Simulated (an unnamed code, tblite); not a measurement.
# The cluster MoO2−: spin states and exact exchange

Aim: set other spin states of the cluster MoO2− against its doublet, on many levels of theory.

Method: as each input shows; program: unnamed code, Gaussian basis.

The runs, in order: quartet, relaxed (GFN1-xTB, GFN2-xTB, PBE0-D4/def2-TZVPD, PBE-D4/def2-TZVPD, r2SCAN-D4/def2-TZVPD, HSE06-D4/def2-TZVPD, B97M-V/def2-TZVPD, LDA/def2-TZVPD, CAM-B3LYP-D4/def2-TZVPD, BLYP-D4/def2-TZVPD, PBE+5HF/def2-TZVPD, PBE+10HF/def2-TZVPD, PBE+15HF/def2-TZVPD, PBE+35HF/def2-TZVPD, PBE+50HF/def2-TZVPD, CCSD(T)/def2-TZVPPD, MP2/def2-TZVPD, RPA/def2-TZVPD); the doublet's energies come from earlier runs.

4 further runs of the same task are left out: 1 for a known fault of the program, 1 that didn't finish, 2 set aside as unsound or not needed. Runs told in other sessions of the task aren't counted.

## Step 1: The relaxed structure

The doublet was relaxed beforehand with PBE-D4/def2-TZVPD. At that level it is the lowest of the isomers that a small search found.

3 atoms, charge -1, spin multiplicity 2.

Atoms are counted from 1 here; the program's logs count them from 0.

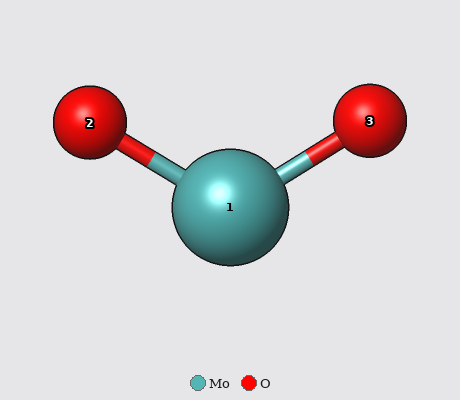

The geometry (molybdenum teal, oxygen red); atoms are numbered from 1 in the order of the file.

Mo takes a core potential in the def2 sets. No spin-orbit coupling is included. The ion is computed in the gas phase, without counter-ions or solvent.

## Step 2: Relaxing the quartet

in.yaml reads:

```yaml
crystal:
  periodic: [false, false, false]
  atoms:
    - {symbol: Mo, position_ang: [-0.004101, 0.597346, -0.074891]}
    - {symbol: O, position_ang: [1.213588, -0.185916, 0.870439]}
    - {symbol: O, position_ang: [-1.209486, -0.411430, -0.795538]}
basis:
  gaussian: {orbitals: def2-TZVPD}
total_charge: -1
magnetization: {spin_polarized: true, initial_magnetization: 3}
hamiltonian: {xc: pbe, dispersion: d4}
scf: {lower_state_search: "off"}
output: {orbitals: {seedname: orbitals}}
relax: {f_tol: 0.02, max_steps: 100}
```

Run with:

```console
dft run in.yaml --threads 4 --pin off --events-out ev --progress --plain --max-ram 3916MiB
```

Log:

```text
Functional definition: PBE
  name "PBE"
  cite "Perdew, Burke & Ernzerhof, Phys. Rev. Lett. 77, 3865 (1996) doi:10.1103/PhysRevLett.77.3865"
  parent pbe
  parameter kappa = 0.804
  parameter beta = 0.06672455060314922
  exchange = pbe_x(kappa = kappa, mu = beta*pi^2/3)
  correlation = pbe_c(beta = beta)
these checks for a lower state are left out or cut short: stability, starts, cluster_reference, orbital_swaps, neighbouring_geometries, increment
676 factors; their error is unknown
mean field evaluation 1: about -5948.9624 eV, gradient 2.4e1 eV
mean field evaluation 2: about -5858.8185 eV, gradient 1.6e2 eV
mean field evaluation 4: about -5950.9327 eV, gradient 5.1e0 eV
mean field evaluation 8: about -5951.0726 eV, gradient 2.3e-2 eV
mean field evaluation 16: about -5951.0661 eV, gradient 7.4e-4 eV
mean field -5951.06609001 eV, -218.6976450303 hartree, gradient 4.6e-7 eV, S^2 3.764445; 0 other end points of the search recorded, 0 dependent functions left out
the calculation of the forces begins
reference -5951.06613036 eV, -218.6976465133 hartree; 17, 14 occupied and 103, 106 virtual orbitals, 676 factors
relax step   1: F+E_penalty+E_count = -5951.13718647 eV  Δ(F+E_penalty+E_count) = +0.000e0 eV  max|allowed force component| = 7.588e-1 eV/Å  Δτ_max = 0.0000 Å  (19 SCF iters, accepted)
these checks for a lower state are left out or cut short: stability, starts, cluster_reference, orbital_swaps, neighbouring_geometries, increment
676 factors; their error is unknown
mean field -5951.17632307 eV, -218.7016960206 hartree, gradient 1.3e-6 eV, S^2 3.766489; 0 other end points of the search recorded, 0 dependent functions left out
the calculation of the forces begins
reference -5951.17636247 eV, -218.7016974685 hartree; 17, 14 occupied and 103, 106 virtual orbitals, 676 factors
relax step   2: F+E_penalty+E_count = -5951.24605473 eV  Δ(F+E_penalty+E_count) = -1.089e-1 eV  max|allowed force component| = 2.083e-1 eV/Å  Δτ_max = 0.0857 Å  (29 SCF iters, accepted)
these checks for a lower state are left out or cut short: stability, starts, cluster_reference, orbital_swaps, neighbouring_geometries, increment
676 factors; their error is unknown
mean field evaluation 32: about -5951.1490 eV, gradient 3.2e0 eV
mean field -5951.18609571 eV, -218.7020551583 hartree, gradient 2.2e-6 eV, S^2 3.767524; 0 other end points of the search recorded, 0 dependent functions left out
the calculation of the forces begins
reference -5951.18613507 eV, -218.7020566051 hartree; 17, 14 occupied and 103, 106 virtual orbitals, 676 factors
relax step   3: F+E_penalty+E_count = -5951.25526002 eV  Δ(F+E_penalty+E_count) = -9.205e-3 eV  max|allowed force component| = 1.496e-2 eV/Å  Δτ_max = 0.0326 Å  (23 SCF iters, accepted)
Total energy: -5951.25529939 eV, -218.7045983467 hartree
Atom 0 at    -0.003436     0.500530    -0.062752 Å, force    -0.000077     0.011266    -0.001413 eV/Å
Atom 1 at     1.301812    -0.129266     0.925256 Å, force     0.014959    -0.004244     0.010965 eV/Å
Atom 2 at    -1.298375    -0.371264    -0.862494 Å, force    -0.014882    -0.007022    -0.009552 eV/Å
Dipole moment:    -0.000831     0.121018    -0.015173 e Å
Checks for a lower state left out: stability, starts, cluster_reference, orbital_swaps, neighbouring_geometries, increment
```

Run time: 2.5 s. Hardware: 4 threads of Arm Neoverse V1, shared host.

Step by step:

```
step  energy from step 1 (eV)  largest force component (eV/Å)
   1                   0.0000                          0.7588
   2                  -0.1089                          0.2083
   3                  -0.1181                          0.0150
```

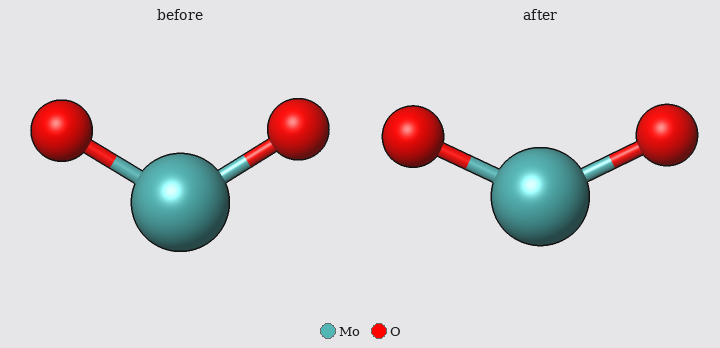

Before and after, at one scale.

Close pairs (by a distance rule), those that changed most:

```
  bond  before (Å)  after (Å)  change (Å)
Mo1–O2       1.729      1.754      +0.025
Mo1–O3       1.729      1.754      +0.025
```

## Step 3: Quartet, GFN1-xTB

Tight binding, by tblite at 300 K electronic temperature and without a spin-polarisation term:

```python
tblite.interface.Calculator('GFN1-xTB', numbers, positions, charge=-1, uhf=3).singlepoint()
```

Energy -316.4657 eV.

## Step 4: Quartet, GFN2-xTB

Tight binding, by tblite at 300 K electronic temperature and without a spin-polarisation term:

```python
tblite.interface.Calculator('GFN2-xTB', numbers, positions, charge=-1, uhf=3).singlepoint()
```

Energy -280.5974 eV.

## Step 5: Quartet, PBE0-D4/def2-TZVPD

start.molden holds the orbitals of an earlier run on this state, given as this run's starting guess.

in.yaml reads:

```yaml
crystal:
  periodic: [false, false, false]
  atoms:
    - {symbol: Mo, position_ang: [-0.003436, 0.500530, -0.062752]}
    - {symbol: O, position_ang: [1.301812, -0.129266, 0.925256]}
    - {symbol: O, position_ang: [-1.298375, -0.371264, -0.862494]}
basis:
  gaussian: {orbitals: def2-TZVPD, initial_orbitals: start.molden}
total_charge: -1
magnetization: {spin_polarized: true, initial_magnetization: 3}
hamiltonian: {xc: pbe0, dispersion: d4}
output: {orbitals: {seedname: orbitals}}
```

Same command.

Log:

```text
Functional definition: PBE0
  name "PBE0"
  cite "Adamo & Barone, J. Chem. Phys. 110, 6158 (1999) doi:10.1063/1.478522"
  cite "Perdew, Burke & Ernzerhof, Phys. Rev. Lett. 77, 3865 (1996) doi:10.1103/PhysRevLett.77.3865"
  parent pbe
  parameter a = 0.25
  parameter kappa = 0.804
  parameter beta = 0.06672455060314922
  exchange = (1 - a)*pbe_x(kappa = kappa, mu = beta*pi^2/3) + a*exact_x
  correlation = pbe_c(beta = beta)
746 factors; their error is unknown
mean field evaluation 1: about -5949.0770 eV, gradient 5.8e0 eV
mean field evaluation 2: about -5949.2096 eV, gradient 2.2e-1 eV
mean field evaluation 4: about -5949.2988 eV, gradient 2.1e-1 eV
mean field evaluation 8: about -5949.2989 eV, gradient 2.3e-5 eV
mean field evaluation 16: about -5949.2095 eV, gradient 1.7e-1 eV
mean field -5949.29890559 eV, -218.6327022008 hartree, gradient 1.8e-5 eV, S^2 3.775315; 1 other end points of the search recorded, 0 dependent functions left out
reference -5949.29893659 eV, -218.6327033400 hartree; 17, 14 occupied and 103, 106 virtual orbitals, 746 factors
Total energy: -5949.35686763 eV, -218.6348322663 hartree
```

It took 1.9 s on 4 threads of Arm Neoverse V1, shared host.

From the report: HOMO -0.40 eV, LUMO 2.76 eV (over both spins); ⟨S²⟩ 3.775 (pure: 3.75).

## Step 6: Quartet, PBE-D4/def2-TZVPD

in.yaml: that of step 5 with these lines changed.

```diff
@@ -10,3 +10,4 @@
 magnetization: {spin_polarized: true, initial_magnetization: 3}
-hamiltonian: {xc: pbe0, dispersion: d4}
+hamiltonian: {xc: pbe, dispersion: d4}
+scf: {omitted_lower_state_checks: [starts]}
 output: {orbitals: {seedname: orbitals}}
```

Same command.

Log:

```text
Functional definition: PBE
  name "PBE"
  cite "Perdew, Burke & Ernzerhof, Phys. Rev. Lett. 77, 3865 (1996) doi:10.1103/PhysRevLett.77.3865"
  parent pbe
  parameter kappa = 0.804
  parameter beta = 0.06672455060314922
  exchange = pbe_x(kappa = kappa, mu = beta*pi^2/3)
  correlation = pbe_c(beta = beta)
these checks for a lower state are left out or cut short: starts
676 factors; their error is unknown
mean field evaluation 1: about -5951.0626 eV, gradient 5.7e0 eV
mean field evaluation 2: about -5951.1913 eV, gradient 1.7e-1 eV
mean field evaluation 4: about -5951.1861 eV, gradient 1.8e-3 eV
mean field evaluation 8: about -5951.1861 eV, gradient 6.8e-6 eV
mean field -5951.18609572 eV, -218.7020551589 hartree, gradient 6.8e-6 eV, S^2 3.767524; 0 other end points of the search recorded, 0 dependent functions left out
reference -5951.18613509 eV, -218.7020566056 hartree; 17, 14 occupied and 103, 106 virtual orbitals, 676 factors
Total energy: -5951.25529939 eV, -218.7045983470 hartree
Checks for a lower state left out: starts
```

Run time: 1.1 s. Hardware: 4 threads of Arm Neoverse V1, shared host.

HOMO 0.77 eV, LUMO 1.87 eV (over both spins); ⟨S²⟩ 3.768 (pure: 3.75). Doubts: highest occupied level lies above zero.

## Step 7: Quartet, r2SCAN-D4/def2-TZVPD

in.yaml: that of step 6 with these lines changed.

```diff
@@ -10,3 +10,3 @@
 magnetization: {spin_polarized: true, initial_magnetization: 3}
-hamiltonian: {xc: pbe, dispersion: d4}
+hamiltonian: {xc: r2scan, dispersion: d4}
 scf: {omitted_lower_state_checks: [starts]}
```

Launched as before.

Log:

```text
Functional definition: r2SCAN
  name "r2SCAN"
  cite "Furness, Kaplan, Ning, Perdew & Sun, J. Phys. Chem. Lett. 11, 8208 (2020) doi:10.1021/acs.jpclett.0c02405"
  cite "Furness, Kaplan, Ning, Perdew & Sun, J. Phys. Chem. Lett. 11, 9248 (2020) doi:10.1021/acs.jpclett.0c03077"
  parent r2scan
  parameter k0 = 0.174
  parameter k1 = 0.065
  parameter a1 = 4.9479
  exchange = r2scan_x(k0 = k0, k1 = k1, a1 = a1)
  correlation = r2scan_c
these checks for a lower state are left out or cut short: starts
676 factors; their error is unknown
mean field evaluation 1: about -5953.3930 eV, gradient 3.2e0 eV
mean field evaluation 2: about -5953.4385 eV, gradient 5.2e-2 eV
mean field evaluation 4: about -5953.4322 eV, gradient 2.6e-4 eV
mean field evaluation 8: about -5953.4322 eV, gradient 1.5e-5 eV
mean field -5953.43217966 eV, -218.7845972212 hartree, gradient 1.5e-5 eV, S^2 3.779798; 0 other end points of the search recorded, 0 dependent functions left out
reference -5953.43220708 eV, -218.7845982287 hartree; 17, 14 occupied and 103, 106 virtual orbitals, 676 factors
Total energy: -5953.44696843 eV, -218.7851406987 hartree
Checks for a lower state left out: starts
```

Run time: 2.6 s. Hardware: 4 threads of Arm Neoverse V1, shared host.

From the report: HOMO 0.48 eV, LUMO 2.39 eV (over both spins); ⟨S²⟩ 3.780 (pure: 3.75). Doubts: highest occupied level lies above zero.

## Step 8: Quartet, HSE06-D4/def2-TZVPD

in.yaml: that of step 7 with these lines changed.

```diff
@@ -10,3 +10,3 @@
 magnetization: {spin_polarized: true, initial_magnetization: 3}
-hamiltonian: {xc: r2scan, dispersion: d4}
+hamiltonian: {xc: hse06, dispersion: d4}
 scf: {omitted_lower_state_checks: [starts]}
```

Same command.

Log:

```text
Functional definition: HSE06
  name "HSE06"
  cite "Heyd, Scuseria & Ernzerhof, J. Chem. Phys. 118, 8207 (2003) doi:10.1063/1.1564060"
  cite "Krukau, Vydrov, Izmaylov & Scuseria, J. Chem. Phys. 125, 224106 (2006) doi:10.1063/1.2404663"
  cite "Heyd & Scuseria, J. Chem. Phys. 120, 7274 (2004) doi:10.1063/1.1668634"
  cite "Ernzerhof & Perdew, J. Chem. Phys. 109, 3313 (1998) doi:10.1063/1.476928"
  cite "Perdew, Burke & Ernzerhof, Phys. Rev. Lett. 77, 3865 (1996) doi:10.1103/PhysRevLett.77.3865"
  parent pbe
  parameter a = 0.25
  parameter omega = 0.11/bohr
  # The whole range is PBE's own exchange, as in plane waves. The composition of these papers is wPBEh.
  exchange = pbe_x - a*pbe_x_sr(omega) + a*exact_x_sr(omega)
  correlation = pbe_c
these checks for a lower state are left out or cut short: starts
746 factors; their error is unknown
57 factors; integrals over basis functions are off by at most 4.6e-5 eV
mean field evaluation 1: about -5949.0194 eV, gradient 3.1e-1 eV
mean field evaluation 2: about -5949.0197 eV, gradient 3.7e-4 eV
mean field evaluation 4: about -5949.1087 eV, gradient 9.8e-5 eV
mean field evaluation 8: about -5949.1087 eV, gradient 2.4e-5 eV
mean field -5949.10871841 eV, -218.6257129508 hartree, gradient 2.4e-5 eV, S^2 3.775580; 0 other end points of the search recorded, 0 dependent functions left out
reference -5949.10875980 eV, -218.6257144720 hartree; 17, 14 occupied and 103, 106 virtual orbitals, 746 factors
Total energy: -5949.16328129 eV, -218.6277180998 hartree
Checks for a lower state left out: starts
```

Wall time 1.6 s (4 threads of Arm Neoverse V1, shared host).

From the report: HOMO -0.01 eV, LUMO 2.42 eV (over both spins); ⟨S²⟩ 3.776 (pure: 3.75).

## Step 9: Quartet, B97M-V/def2-TZVPD

in.yaml: that of step 8 with these lines changed.

```diff
@@ -10,3 +10,3 @@
 magnetization: {spin_polarized: true, initial_magnetization: 3}
-hamiltonian: {xc: hse06, dispersion: d4}
+hamiltonian: {xc: {name: B97M-V}}
 scf: {omitted_lower_state_checks: [starts]}
```

Launched as before.

Log:

```text
Functional definition: B97M-V
  name "B97M-V"
  cite "Mardirossian & Head-Gordon, J. Chem. Phys. 142, 074111 (2015) doi:10.1063/1.4907719"
  cite "Becke, J. Chem. Phys. 107, 8554 (1997) doi:10.1063/1.475007"
  cite "Vydrov & Van Voorhis, J. Chem. Phys. 133, 244103 (2010) doi:10.1063/1.3521275"
  # Of w^i u^j: cxij and so on, Table III.
  parameter cx00 = 1.000
  parameter cx01 = 1.308
  parameter cx02 = 1.901
  parameter cx10 = 0.416
  parameter cx11 = 3.070
  parameter css00 = 1.000
  parameter css02 = -1.855
  parameter css10 = -5.668
  parameter css32 = -20.497
  parameter css42 = -20.364
  parameter cos00 = 1.000
  parameter cos01 = 1.573
  parameter cos03 = -6.298
  parameter cos10 = 2.535
  parameter cos32 = -6.427
  parameter b = 6.0
  parameter c = 0.01
  gx(w, u) = cx00 + cx01*u + cx02*u^2 + (cx10 + cx11*u)*w
  gss(w, u) = css00 + css02*u^2 + css10*w + (css32*w^3 + css42*w^4)*u^2
  gos(w, u) = cos00 + cos01*u + cos03*u^3 + cos10*w + cos32*w^3*u^2
  exchange = spin_sum(e_x_unif_s*gx(b97_w, b97_u_x))
  correlation = spin_sum(e_c_pw_mod_same_spin*gss(b97_w, b97_u_same))
      + integral(e_c_pw_mod_opposite_spin*gos(b97_w_opposite, b97_u_opposite)) + vv10(b, c)
these checks for a lower state are left out or cut short: starts
676 factors; their error is unknown
mean field evaluation 1: about -5952.6877 eV, gradient 8.6e0 eV
mean field evaluation 2: about -5952.8189 eV, gradient 1.9e-1 eV
mean field evaluation 4: about -5952.8139 eV, gradient 8.6e-2 eV
mean field evaluation 8: about -5952.8139 eV, gradient 2.5e-5 eV
mean field -5952.81393015 eV, -218.7618769708 hartree, gradient 2.5e-5 eV, S^2 3.782883; 0 other end points of the search recorded, 0 dependent functions left out
reference -5952.81398911 eV, -218.7618791375 hartree; 17, 14 occupied and 103, 106 virtual orbitals, 676 factors
Total energy: -5952.81398911 eV, -218.7618791375 hartree
Checks for a lower state left out: starts
```

Run time: 4.1 s. Hardware: 4 threads of Arm Neoverse V1, shared host.

From the report: HOMO 0.65 eV, LUMO 2.20 eV (over both spins); ⟨S²⟩ 3.783 (pure: 3.75). Doubts: highest occupied level lies above zero.

## Step 10: Quartet, LDA/def2-TZVPD

in.yaml: that of step 9 with these lines changed.

```diff
@@ -10,3 +10,3 @@
 magnetization: {spin_polarized: true, initial_magnetization: 3}
-hamiltonian: {xc: {name: B97M-V}}
+hamiltonian: {xc: lda}
 scf: {omitted_lower_state_checks: [starts]}
```

Same command.

Log:

```text
Functional definition: SPW92
  name "SPW92"
  cite "Dirac, Proc. Camb. Phil. Soc. 26, 376 (1930) doi:10.1017/S0305004100016108"
  cite "Slater, Phys. Rev. 81, 385 (1951) doi:10.1103/PhysRev.81.385"
  cite "Perdew & Wang, Phys. Rev. B 45, 13244 (1992) doi:10.1103/PhysRevB.45.13244"
  exchange = slater_x
  correlation = pw_c
these checks for a lower state are left out or cut short: starts
676 factors; their error is unknown
mean field evaluation 1: about -5921.8880 eV, gradient 2.3e1 eV
mean field evaluation 2: about -5922.1813 eV, gradient 5.6e-1 eV
mean field evaluation 4: about -5922.1837 eV, gradient 7.0e-2 eV
mean field evaluation 8: about -5922.1837 eV, gradient 2.2e-5 eV
mean field -5922.18366806 eV, -217.6362356010 hartree, gradient 2.2e-5 eV, S^2 3.764567; 0 other end points of the search recorded, 0 dependent functions left out
reference -5922.18370176 eV, -217.6362368394 hartree; 17, 14 occupied and 103, 106 virtual orbitals, 676 factors
Total energy: -5922.18370176 eV, -217.6362368394 hartree
Checks for a lower state left out: starts
```

It took 0.6 s on 4 threads of Arm Neoverse V1, shared host.

Report: HOMO 0.69 eV, LUMO 1.42 eV (over both spins); ⟨S²⟩ 3.765 (pure: 3.75). Doubts: highest occupied level lies above zero.

## Step 11: Quartet, CAM-B3LYP-D4/def2-TZVPD

in.yaml: that of step 10 with these lines changed.

```diff
@@ -10,3 +10,3 @@
 magnetization: {spin_polarized: true, initial_magnetization: 3}
-hamiltonian: {xc: lda}
+hamiltonian: {xc: {name: CAM-B3LYP}, dispersion: d4}
 scf: {omitted_lower_state_checks: [starts]}
```

Launched as before.

Log:

```text
Functional definition: CAM-B3LYP
  name "CAM-B3LYP"
  cite "Yanai, Tew & Handy, Chem. Phys. Lett. 393, 51 (2004) doi:10.1016/j.cplett.2004.06.011"
  cite "Iikura, Tsuneda, Yanai & Hirao, J. Chem. Phys. 115, 3540 (2001) doi:10.1063/1.1383587"
  cite "Becke, Phys. Rev. A 38, 3098 (1988) doi:10.1103/PhysRevA.38.3098"
  cite "Lee, Yang & Parr, Phys. Rev. B 37, 785 (1988) doi:10.1103/PhysRevB.37.785"
  cite "Vosko, Wilk & Nusair, Can. J. Phys. 58, 1200 (1980) doi:10.1139/p80-159"
  parameter alpha = 0.19
  parameter beta = 0.46
  parameter omega = 0.33/bohr
  parameter ac = 0.81
  # Exact exchange under (alpha + beta erf(omega r))/r, Becke's under what is left of 1/r.
  exchange = (1 - alpha - beta)*b88_x + beta*b88_x_sr(omega) + alpha*exact_x + beta*exact_x_lr(omega)
  correlation = (1 - ac)*vwn5_c + ac*lyp_c
these checks for a lower state are left out or cut short: starts
739 factors; their error is unknown
193 factors; integrals over basis functions are off by at most 2.6e-5 eV
mean field evaluation 1: about -5951.2764 eV, gradient 4.3e0 eV
mean field evaluation 2: about -5951.3338 eV, gradient 8.6e-2 eV
mean field evaluation 4: about -5951.4008 eV, gradient 4.5e-4 eV
mean field evaluation 8: about -5951.4008 eV, gradient 1.8e-5 eV
mean field -5951.40083959 eV, -218.7099468506 hartree, gradient 1.8e-5 eV, S^2 3.765268; 0 other end points of the search recorded, 0 dependent functions left out
reference -5951.40093350 eV, -218.7099503015 hartree; 17, 14 occupied and 103, 106 virtual orbitals, 739 factors
Total energy: -5951.46044925 eV, -218.7121374652 hartree
Checks for a lower state left out: starts
```

Run time: 1.6 s. Hardware: 4 threads of Arm Neoverse V1, shared host.

Report: HOMO -1.60 eV, LUMO 3.09 eV (over both spins); ⟨S²⟩ 3.765 (pure: 3.75).

## Step 12: Quartet, BLYP-D4/def2-TZVPD

in.yaml: that of step 11 with these lines changed.

```diff
@@ -10,3 +10,3 @@
 magnetization: {spin_polarized: true, initial_magnetization: 3}
-hamiltonian: {xc: {name: CAM-B3LYP}, dispersion: d4}
+hamiltonian: {xc: {name: BLYP}, dispersion: d4}
 scf: {omitted_lower_state_checks: [starts]}
```

Launched as before.

Log:

```text
Functional definition: BLYP
  name "BLYP"
  cite "Becke, Phys. Rev. A 38, 3098 (1988) doi:10.1103/PhysRevA.38.3098"
  cite "Lee, Yang & Parr, Phys. Rev. B 37, 785 (1988) doi:10.1103/PhysRevB.37.785"
  parameter beta = 0.0042
  parameter a = 0.04918
  parameter b = 0.132
  parameter c = 0.2533
  parameter d = 0.349
  exchange = b88_x(beta = beta)
  correlation = lyp_c(a = a, b = b, c = c, d = d)
these checks for a lower state are left out or cut short: starts
676 factors; their error is unknown
mean field evaluation 1: about -5953.4324 eV, gradient 8.5e0 eV
mean field evaluation 2: about -5953.6418 eV, gradient 2.6e-1 eV
mean field evaluation 4: about -5953.6384 eV, gradient 7.3e-2 eV
mean field evaluation 8: about -5953.6384 eV, gradient 1.3e-5 eV
mean field -5953.63840457 eV, -218.7921758468 hartree, gradient 1.3e-5 eV, S^2 3.760821; 0 other end points of the search recorded, 0 dependent functions left out
reference -5953.63865704 eV, -218.7921851249 hartree; 17, 14 occupied and 103, 106 virtual orbitals, 676 factors
Total energy: -5953.79020553 eV, -218.7977544291 hartree
Checks for a lower state left out: starts
```

Run time: 1.3 s. Hardware: 4 threads of Arm Neoverse V1, shared host.

HOMO 0.96 eV, LUMO 1.71 eV (over both spins); ⟨S²⟩ 3.761 (pure: 3.75). Doubts: highest occupied level lies above zero.

## Step 13: Quartet, PBE+5HF/def2-TZVPD

in.yaml: that of step 12 with these lines changed.

```diff
@@ -10,3 +10,3 @@
 magnetization: {spin_polarized: true, initial_magnetization: 3}
-hamiltonian: {xc: {name: BLYP}, dispersion: d4}
+hamiltonian: {xc: {text: "exchange = 0.95*pbe_x + 0.05*exact_x\ncorrelation = pbe_c"}}
 scf: {omitted_lower_state_checks: [starts]}
```

Launched as before.

Log:

```text
Functional definition: unnamed
  exchange = 0.95*pbe_x + 0.05*exact_x
  correlation = pbe_c
these checks for a lower state are left out or cut short: starts
676 factors; their error is unknown
mean field evaluation 1: about -5950.6922 eV, gradient 4.5e0 eV
mean field evaluation 2: about -5950.7742 eV, gradient 1.2e-1 eV
mean field evaluation 4: about -5950.7874 eV, gradient 6.0e-4 eV
mean field evaluation 8: about -5950.7874 eV, gradient 9.4e-6 eV
mean field -5950.78743937 eV, -218.6874048081 hartree, gradient 9.4e-6 eV, S^2 3.768866; 0 other end points of the search recorded, 0 dependent functions left out
reference -5950.78747711 eV, -218.6874061952 hartree; 17, 14 occupied and 103, 106 virtual orbitals, 676 factors
Total energy: -5950.78747711 eV, -218.6874061952 hartree
Checks for a lower state left out: starts
```

Run time: 1.2 s. Hardware: 4 threads of Arm Neoverse V1, shared host.

From the report: HOMO 0.53 eV, LUMO 2.06 eV (over both spins); ⟨S²⟩ 3.769 (pure: 3.75). Doubts: highest occupied level lies above zero.

(Continued in part 2 of 2.)
